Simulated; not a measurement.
VIr: single-point calculation

VIr (P4/mmm, 2 atoms in the cell), computed with DFT PBE, scalar-relativistic, plane waves, PAW, spin-polarised.

The structure derives from an entry of the Crystallography Open Database. Figures and captions count atoms from 1; the log counts them from 0 in places.

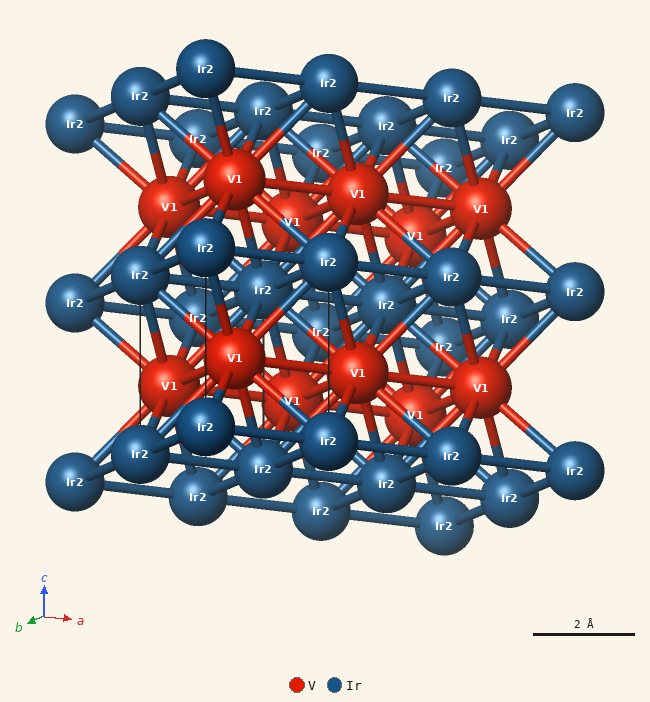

*The structure (ball-and-stick view of the cell of the calculation, repeated 3 × 2 × 2, seen at an oblique angle; atoms are numbered from 1 in the order of the input).*

The input:
```yaml
crystal:
  lattice:
    - [2.7697372619, 0.0, 0.0]
    - [0.0, 2.7697372619, 0.0]
    - [0.0, 0.0, 3.651]
  atoms:
    - { symbol: V, position: [0.5, 0.5, 0.5], spin: 2.0 }
    - { symbol: Ir, position: [0.0, 0.0, 0.0] }
basis:
  ecutwfc: 420
kpoints:
  mp_grid: { grid: [6, 6, 6] }
hamiltonian:
  xc: pbe
scf:
  occupations: { method: gaussian, width: 0.1 }
  lower_state_search: "off"
output:
  forces: true
  stress: true
  eigenvalues: true
  populations: true
magnetization:
  spin_polarized: true
```

Launched with:
```bash
dft run input.yaml --threads 1 --pin off --max-ram 1331MiB --backend cpu --events-out ev --progress --plain --runs-dir out
```

What the program printed:
```
Engine: dft, x86_64-unknown-linux-gnu
Pseudopotentials: kind: paw
Pseudopotential: V, paw, valence charge 13, recommended cutoff 420 eV (normal), V.paw
Pseudopotential: Ir, paw, valence charge 17, recommended cutoff 420 eV (normal), Ir.paw
Functional definition: PBE
  parameter kappa = 0.804
  parameter beta = 0.06672455060314922
  exchange = pbe_x(kappa = kappa, mu = beta*pi^2/3)
  correlation = pbe_c(beta = beta)
Crystal: 2 atoms, lattice volume = 28.008 Å³
Basis set: ecut = 420 eV, 545 PW (Γ), exchange–correlation on 40×40×50 points (8 copies of the dense FFT grid, shifted against one another)
Bands: 20, of which v1, the nominal top of the filled ones, is band 15 counted from 1 (14 counted from 0)
Symmetry: 16 space group operations
Space group: P4/mmm (ITA 123), of the structure as read, at distance tolerance 3.0e-5 Å
Magnetic group: BNS 123.339 (UNI 999), of the structure as read, at distance tolerance 3.0e-5 Å
k-points: 40 of 216
Non-local potential: V, projectors of the file, l = 0: 3, l = 1: 2, l = 2: 3, l = 3: 1
Non-local potential: Ir, projectors of the file, l = 0: 3, l = 1: 2, l = 2: 2, l = 3: 1
PAW form: soft (Blöchl's): semilocal exchange-correlation on the pseudo side does not see the compensation charge
PAW one-centre angular grid: V, 590 points (default); XC on 64 Gauss nodes
PAW one-centre angular grid: Ir, 590 points (default); XC on 64 Gauss nodes
Initial density: superposition of atomic densities (chi_scale 0.1, normalization cell)
Starting moments: Σ|m| = 2 μB on 1 of 2 sites
Initial wavefunctions: pseudopotential atomic-orbital guess
Functional: x = pbe(κ = 0.804, μ = 0.2195149727645171), c = pbe(β = 0.06672455060314922)
SCF iter   1: F=—  HF=-14848.795988 eV  |F-HF|=—  |Δ(HF+E_count)|=         —  Δρ=9.23e-2 (↑9.23e-2 ↓4.23e-2)  dr2=1.31e0  dr2_m=9.79e-1  M=1.027 μB ∫|m|=1.186 μB  β_m=0.30  ethr=3.10e-3  ⟨swp⟩=4.2  Hψ=5897  notcnv=0
preconditioner: auto → none  [metal: Δε(μ)=0.030 eV  Ē_g=6.021 eV  σ=0.100 eV  W_gap=0.16  n_scr=6 (ndim 8)  ℏωp=26.3 eV  f_vac=0.000  D(μ)=1.47/eV (n_scr^D=14)  sad-step TF]
SCF iter   2: F=—  HF=-14848.671327 eV  |F-HF|=—  |Δ(HF+E_count)|=   1.25e-1  Δρ=5.50e-2 (↑5.50e-2 ↓4.07e-2)  dr2=4.51e-1  dr2_m=4.86e-1  M=1.012 μB ∫|m|=1.166 μB  β_m=0.30  ethr=3.10e-3  ⟨swp⟩=2.0  Hψ=2582  notcnv=0  defer=54
SCF iter   3: F=—  HF=-14848.686651 eV  |F-HF|=—  |Δ(HF+E_count)|=   1.53e-2  Δρ=5.11e-2 (↑5.11e-2 ↓2.33e-2)  dr2=7.67e-1  dr2_m=2.96e-1  M=0.993 μB ∫|m|=1.109 μB  β_m=0.30  ethr=1.50e-3  ⟨swp⟩=2.0  Hψ=2431  notcnv=0  defer=54
SCF iter   4: F=—  HF=-14848.643165 eV  |F-HF|=—  |Δ(HF+E_count)|=   4.35e-2  Δρ=2.70e-2 (↑2.24e-2 ↓2.70e-2)  dr2=1.02e-2  dr2_m=1.50e-1  M=0.953 μB ∫|m|=1.078 μB  β_m=0.30  ethr=1.50e-3  ⟨swp⟩=2.0  Hψ=2528  notcnv=0  defer=53
SCF iter   5: F=—  HF=-14848.667063 eV  |F-HF|=—  |Δ(HF+E_count)|=   2.39e-2  Δρ=2.08e-2 (↑2.08e-2 ↓1.95e-2)  dr2=5.84e-4  dr2_m=1.04e-1  M=0.905 μB ∫|m|=1.017 μB  β_m=0.30  ethr=3.39e-5  ⟨swp⟩=2.0  Hψ=2733  notcnv=0  defer=54
SCF iter   6: F=—  HF=-14848.680899 eV  |F-HF|=—  |Δ(HF+E_count)|=   1.38e-2  Δρ=1.67e-2 (↑1.63e-2 ↓1.67e-2)  dr2=4.00e-4  dr2_m=7.01e-2  M=0.865 μB ∫|m|=0.967 μB  β_m=0.30  ethr=1.95e-6  ⟨swp⟩=2.1  Hψ=2387  notcnv=0  defer=54
SCF iter   7: F=—  HF=-14848.690396 eV  |F-HF|=—  |Δ(HF+E_count)|=   9.50e-3  Δρ=1.39e-2 (↑1.38e-2 ↓1.39e-2)  dr2=3.94e-5  dr2_m=4.89e-2  M=0.828 μB ∫|m|=0.921 μB  β_m=0.30  ethr=1.33e-6  ⟨swp⟩=2.0  Hψ=2657  notcnv=0  defer=54
SCF iter   8: F=—  HF=-14848.696904 eV  |F-HF|=—  |Δ(HF+E_count)|=   6.51e-3  Δρ=1.18e-2 (↑1.18e-2 ↓1.17e-2)  dr2=7.17e-5  dr2_m=3.53e-2  M=0.793 μB ∫|m|=0.878 μB  β_m=0.30  ethr=1.31e-7  ⟨swp⟩=2.3  Hψ=2770  notcnv=0  defer=52
SCF iter   9: F=—  HF=-14848.701658 eV  |F-HF|=—  |Δ(HF+E_count)|=   4.75e-3  Δρ=1.01e-2 (↑9.89e-3 ↓1.01e-2)  dr2=3.65e-5  dr2_m=2.56e-2  M=0.763 μB ∫|m|=0.841 μB  β_m=0.30  ethr=1.31e-7  ⟨swp⟩=2.1  Hψ=2578  notcnv=0  defer=52
SCF iter  10: F=—  HF=-14848.705191 eV  |F-HF|=—  |Δ(HF+E_count)|=   3.53e-3  Δρ=8.74e-3 (↑8.74e-3 ↓8.49e-3)  dr2=2.60e-5  dr2_m=1.91e-2  M=0.736 μB ∫|m|=0.806 μB  β_m=0.30  ethr=1.22e-7  ⟨swp⟩=2.1  Hψ=2687  notcnv=0  defer=52
Mixer restart at iter 10: flushing history
spin-set hold released at iteration 10 (site moments contracting): the magnetisation degrees of freedom join the quasi-Newton model from the next iteration; the mixer history was flushed
SCF iter  11: F=—  HF=-14848.707893 eV  |F-HF|=—  |Δ(HF+E_count)|=   2.70e-3  Δρ=7.53e-3 (↑7.42e-3 ↓7.53e-3)  dr2=6.84e-5  dr2_m=1.43e-2  M=0.712 μB ∫|m|=0.775 μB  β_m=0.35  ethr=8.66e-8  ⟨swp⟩=2.1  Hψ=2520  notcnv=0  defer=52
SCF iter  12: F=—  HF=-14848.718888 eV  |F-HF|=—  |Δ(HF+E_count)|=   1.10e-2  Δρ=9.41e-3 (↑9.41e-3 ↓2.93e-3)  dr2=4.80e-2  dr2_m=5.93e-3  M=0.607 μB ∫|m|=0.652 μB  β_m=0.08  ethr=8.66e-8  ⟨swp⟩=3.2  Hψ=3248  notcnv=0  defer=52  recentre
SCF iter  13: F=—  HF=-14848.711270 eV  |F-HF|=—  |Δ(HF+E_count)|=   7.62e-3  Δρ=6.13e-3 (↑5.77e-3 ↓6.13e-3)  dr2=1.73e-4  dr2_m=9.05e-3  M=0.674 μB ∫|m|=0.728 μB  β_m=0.30  ethr=8.66e-8  ⟨swp⟩=3.0  Hψ=3371  notcnv=0  defer=52
SCF iter  14: F=—  HF=-14848.717986 eV  |F-HF|=—  |Δ(HF+E_count)|=   6.72e-3  Δρ=1.89e-3 (↑1.89e-3 ↓1.75e-3)  dr2=9.39e-5  dr2_m=8.15e-4  M=0.540 μB ∫|m|=0.564 μB  β_m=0.69  ethr=8.66e-8  ⟨swp⟩=2.8  Hψ=3301  notcnv=0  defer=52
SCF iter  15: F=—  HF=-14848.719436 eV  |F-HF|=—  |Δ(HF+E_count)|=   1.45e-3  Δρ=6.66e-4 (↑6.66e-4 ↓6.44e-4)  dr2=3.14e-5  dr2_m=9.80e-5  M=0.479 μB ∫|m|=0.490 μB  β_m=0.84  ethr=8.66e-8  ⟨swp⟩=2.8  Hψ=3151  notcnv=0  defer=50
SCF iter  16: F=—  HF=-14848.719775 eV  |F-HF|=—  |Δ(HF+E_count)|=   3.39e-4  Δρ=6.35e-4 (↑6.35e-4 ↓3.17e-4)  dr2=9.25e-5  dr2_m=3.82e-5  M=0.457 μB ∫|m|=0.465 μB  β_m=0.76  ethr=8.66e-8  ⟨swp⟩=2.2  Hψ=2749  notcnv=0  defer=50
SCF iter  17: F=—  HF=-14848.719822 eV  |F-HF|=—  |Δ(HF+E_count)|=   4.72e-5  Δρ=1.83e-4 (↑1.83e-4 ↓1.28e-4)  dr2=1.11e-5  dr2_m=3.09e-6  M=0.440 μB ∫|m|=0.446 μB  β_m=0.84  ethr=8.66e-8  ⟨swp⟩=2.1  Hψ=2749  notcnv=0  defer=50
SCF iter  18: F=—  HF=-14848.719828 eV  |F-HF|=—  |Δ(HF+E_count)|=   6.16e-6  Δρ=8.25e-5 (↑8.25e-5 ↓6.83e-5)  dr2=2.65e-6  dr2_m=7.24e-7  M=0.438 μB ∫|m|=0.444 μB  β_m=0.77  ethr=3.68e-8  ⟨swp⟩=2.1  Hψ=2596  notcnv=0  defer=50
SCF iter  19: F=—  HF=-14848.719828 eV  |F-HF|=—  |Δ(HF+E_count)|=   9.24e-8  Δρ=2.06e-5 (↑2.06e-5 ↓1.96e-5)  dr2=1.68e-7  dr2_m=6.90e-8  M=0.439 μB ∫|m|=0.445 μB  β_m=0.83  ethr=8.83e-9  ⟨swp⟩=2.4  Hψ=2436  notcnv=0  defer=50
SCF iter  20: F=—  HF=-14848.719829 eV  |F-HF|=—  |Δ(HF+E_count)|=   9.23e-8  Δρ=1.50e-5 (↑1.18e-5 ↓1.50e-5)  dr2=1.93e-7  dr2_m=2.00e-8  M=0.438 μB ∫|m|=0.445 μB  β_m=0.90  ethr=3.33e-10  ⟨swp⟩=5.8  Hψ=5100  notcnv=0
iter 21 did not close the SCF: its close was put off for a magnetic moment that had not settled (scf_convergence_deferred on its scf_iter line)
SCF iter  21: F=-14848.719829 eV  HF=-14848.719829 eV  |F-HF|=2.24e-8  |Δ(HF+E_count)|=   9.86e-9  Δρ=7.38e-6 (↑7.38e-6 ↓4.03e-6)  dr2=2.76e-8  dr2_m=2.74e-9  M=0.438 μB ∫|m|=0.445 μB  β_m=0.71  ethr=3.33e-10  ⟨swp⟩=2.0  Hψ=4754  notcnv=0
iter 22 did not close the SCF: its close was put off for a magnetic moment that had not settled (scf_convergence_deferred on its scf_iter line)
SCF iter  22: F=-14848.719829 eV  HF=-14848.719829 eV  |F-HF|=4.02e-9  |Δ(HF+E_count)|=   1.60e-9  Δρ=3.70e-6 (↑3.70e-6 ↓1.60e-6)  dr2=5.56e-9  dr2_m=8.90e-10  M=0.438 μB ∫|m|=0.445 μB  β_m=0.75  ethr=9.19e-11  ⟨swp⟩=2.0  Hψ=3991  notcnv=0
SCF iter  23: F=-14848.719829 eV  HF=-14848.719829 eV  |F-HF|=3.46e-10  |Δ(HF+E_count)|=  7.89e-10  Δρ=1.15e-6 (↑1.15e-6 ↓5.43e-7)  dr2=4.97e-10  dr2_m=1.21e-10  M=0.438 μB ∫|m|=0.445 μB  ethr=1.85e-11  ⟨swp⟩=1.2  Hψ=3682  notcnv=0
SCF 1 converged in 23 iterations: F = -14848.719829 eV  dr2 = 4.97e-10
  greatest PAW one-centre occupation: 1.000 electrons in one spin orbital (limit 2), on the Ir atom at site 1 (counted from 0), in its partial waves of l = 0
```

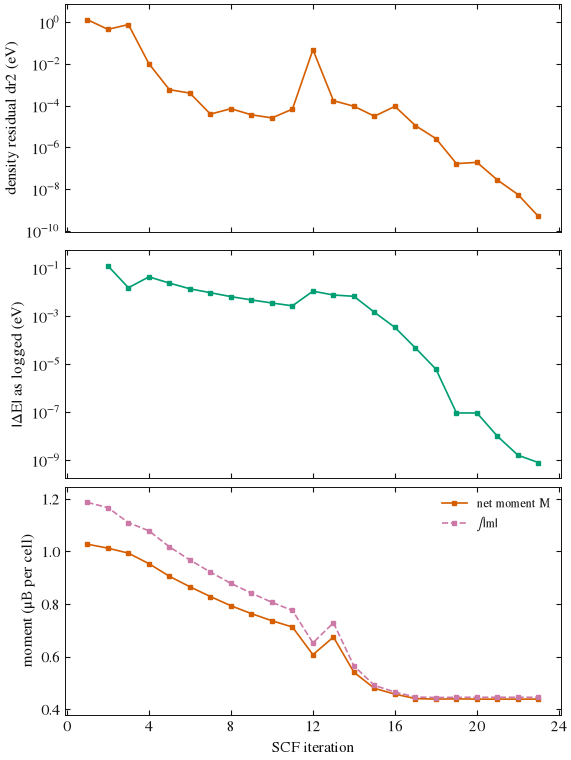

*Convergence of the self-consistent field: density residual dr2, size of the energy change and magnetic moment against the SCF iteration.*

The residual falls unevenly and jumps up by a factor of two or more 3 times on the way down. The net moment goes from 1.0 to 0.4 μB per cell.

```
SCF converged after 23 iterations
Magnetization: 0.4383 μB (15.2192 up, 14.7808 down)
Absolute magnetization: 0.4452 μB (∫|ρ↑−ρ↓|, with the PAW one-centre terms)
Spin contamination: 0.0084 ħ² per cell (⟨S²⟩ above its minimum at these occupations)
Per-site moments (μB) at R_I (Å): [(0.38044004686467, 1.1044045236911577), (0.013523840427569454, 1.1044045236911577)]
Free energy (F): -14848.719829 eV
Harris-Foulkes:  -14848.719829 eV  (|F-HF|=3.46e-10)
Internal energy: -14848.706258 eV  (E = F + TS)
E sigma→0 (E₀):  -14848.713043 eV
Entropy (-TS):   -0.013570 eV (-6.785 meV/atom)
Fermi energy:    20.940366 eV
--- Per-component energies (eV) ---
  E_band       = -252.770784
  E_kinetic    = 957.701305
  E_local      = -2018.879405  (includes V_loc(G=0)·N_el)
  E_nonlocal   = 25.985393
  E_hartree    = 838.218529
  E_xc         = -398.669673
  E_vxc        = -465.799467  (∫ρ·V_xc dr)
  E_paw        = -10335.254002  (= ΣΔE_a)
  E_vpaw       = -428.216003  (= ΣTr[D̂ρ^β])
  E_aug_tail   = 0.000305  (compensation charges beyond the density's cutoff)
  E_ewald      = -3917.808710
  E_smearing   = -0.013570  (= −TS)
  E_closure    = 0.000000  (closes the sum)
  Σ components = -14848.719829   (vs F -14848.719829, Δ=0.00e0)
--- Forces (eV/Å), atoms counted from 1 ---
  atom   1  V      0.00000000    -0.00000000    -0.00000000
  atom   2  Ir    -0.00000000     0.00000000     0.00000000
  max |Σ_I F_I| component: 8.07e-29 eV/Å
--- Stress (GPa, compression-positive) ---
       -3.036766      -0.000000       0.000000
       -0.000000      -3.036766      -0.000000
        0.000000      -0.000000       1.102335
  P = ⅓ Tr σ = -1.6571 GPa (-16.571 kbar)
--- Band table (eV; the first three rows and the last of 80) ---
  k-point 0 ↑: bands = ["-71.2541", "-43.6597", "-28.1265", "-27.9843", "-27.9843", "-17.5288", "-17.2732", "-17.2732", "11.8859", "15.0817", "15.2826", "18.7617", "18.7617", "20.1463", "20.6307", "21.9195", "23.1778", "23.5304", "23.5304", "24.6451"]
  k-point 1 ↑: bands = ["-71.2541", "-43.6599", "-28.1267", "-27.9838", "-27.9838", "-17.5403", "-17.2744", "-17.2744", "12.2542", "15.3039", "15.4119", "18.9067", "18.9067", "19.8816", "20.7176", "21.6484", "23.0406", "23.0406", "23.0583", "23.3250"]
  k-point 2 ↑: bands = ["-71.2540", "-43.6604", "-28.1271", "-27.9827", "-27.9827", "-17.5634", "-17.2769", "-17.2769", "13.1627", "15.7161", "15.8566", "19.2910", "19.2910", "19.3199", "20.4181", "20.9226", "21.6673", "22.0773", "22.0773", "22.7887"]
  k-point 39 ↓: bands = ["-71.2114", "-43.1959", "-28.2773", "-28.2773", "-28.0539", "-17.1864", "-17.1864", "-17.1455", "15.5806", "16.8578", "16.8578", "18.4938", "19.4042", "19.4042", "20.1394", "22.3387", "22.6781", "23.9416", "29.4515", "29.5707"]
--- Löwdin populations: 2 sites ---
  site symbol       q [e]    m [muB]
     0      V     12.7567     0.4337
     1     Ir     16.9049     0.0046
  spilling = 0.011277 (of n_electrons = 30.000000)
```

File populations.tsv:
```
# site	symbol	l	j	q_up	q_dn
# orbitals = lowdin
# n_electrons = 30.000000
# spilling = 0.011277
0	V	0_3S	-	0.994578	0.994608
0	V	0_4S	-	0.426369	0.427587
0	V	1_3P	-	2.997468	2.997199
0	V	2_3D	-	2.176796	1.742142
1	Ir	0_5S	-	0.991027	0.990954
1	Ir	0_6S	-	0.499081	0.504291
1	Ir	1_5P	-	2.996336	2.996003
1	Ir	2_5D	-	3.968318	3.958939
```

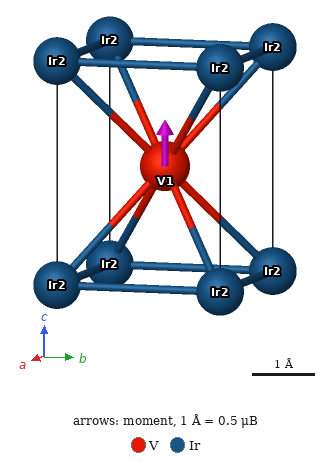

*Magnetic moments of the sites as pink arrows (ball-and-stick view of the cell of the calculation, seen slightly off an axis; atoms are numbered from 1 in the order of the input); small moments hardly show. The run is collinear, so the axis drawn is arbitrary.*

Site moments: V1 (0.38 μB). They are counted near the atoms and needn't add up to the moment of the cell.

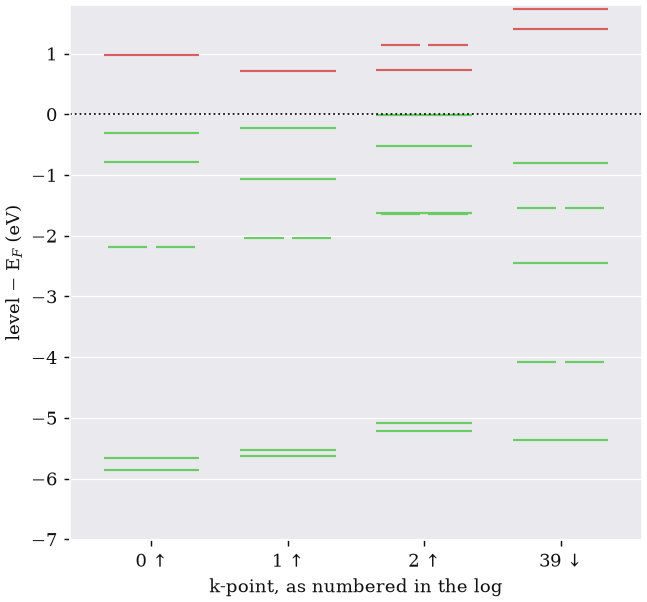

*Kohn–Sham levels near the Fermi level (dotted) at the few k-points that the log prints; levels within 0.02 eV of each other stand side by side.*

The system is metallic on the full mesh.

Results in brief:

| quantity | value |
| --- | --- |
| outcome | converged |
| space group (tolerance 0.01 Å) | P4/mmm (123) |
| electrons treated | 30 |
| free energy | −14848.7198 eV |
| Fermi energy | 20.940 eV |
| gap on the k-point mesh | none (metallic) |
| net moment of the cell | 0.44 μB |
| integrated absolute moment | 0.45 μB |
| pressure | −1.66 GPa |
| largest force (length of the vector) | under 0.001 eV/Å |
| hardware | 1 thread of an x86-64 CPU, shared host |
| wall time | 2.6 s |
| peak memory | 0.38 GiB |

Notes:

Spin–orbit coupling is left out, which matters for Ir.
